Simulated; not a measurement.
# Relaxation around Mg on the Li site in Li₆MgBr₈

Mg on the Li site in Li₆MgBr₈, a crystal with space group Fm3̄m: neutral, in a supercell of 60 atoms whose total spin moment was set to 1 μB. The atoms were relaxed with PBEsol.

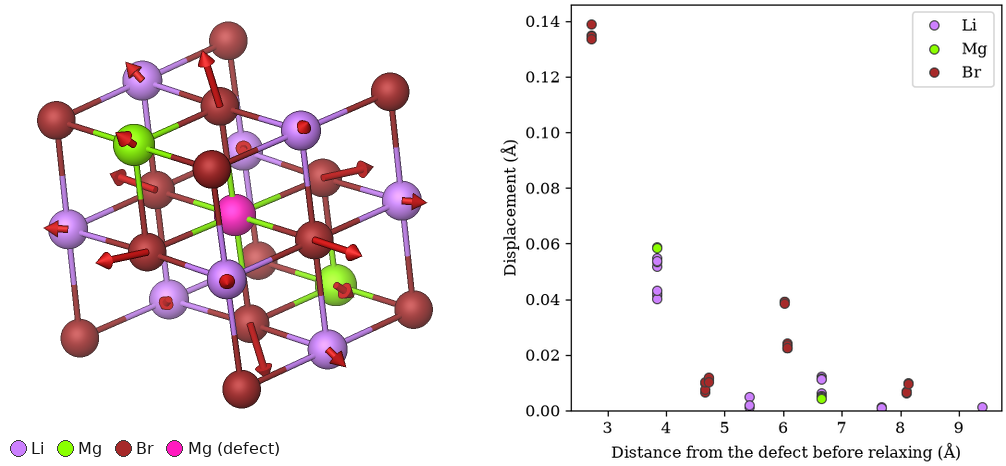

Left: the surroundings of the defect before relaxing, with arrows 11 times as long as the displacements. Right: how far each other atom moves.

The nearest neighbours of the Mg atom are six Br. Their distance from it grows from 2.71 to 2.85 Å on average. The largest displacement of another atom is 0.14 Å; beyond 5.4 Å, half the shortest distance between a defect and its periodic image, no atom moves by more than 0.04 Å.

Cost of the run (relaxation of atoms, PBEsol, spin-polarised, Li23Mg5Br32, 60 atoms, k-mesh 1×1×1, cutoff 420 eV): 2.1 min of wall time on 4 threads of Arm Neoverse V1, shared host.
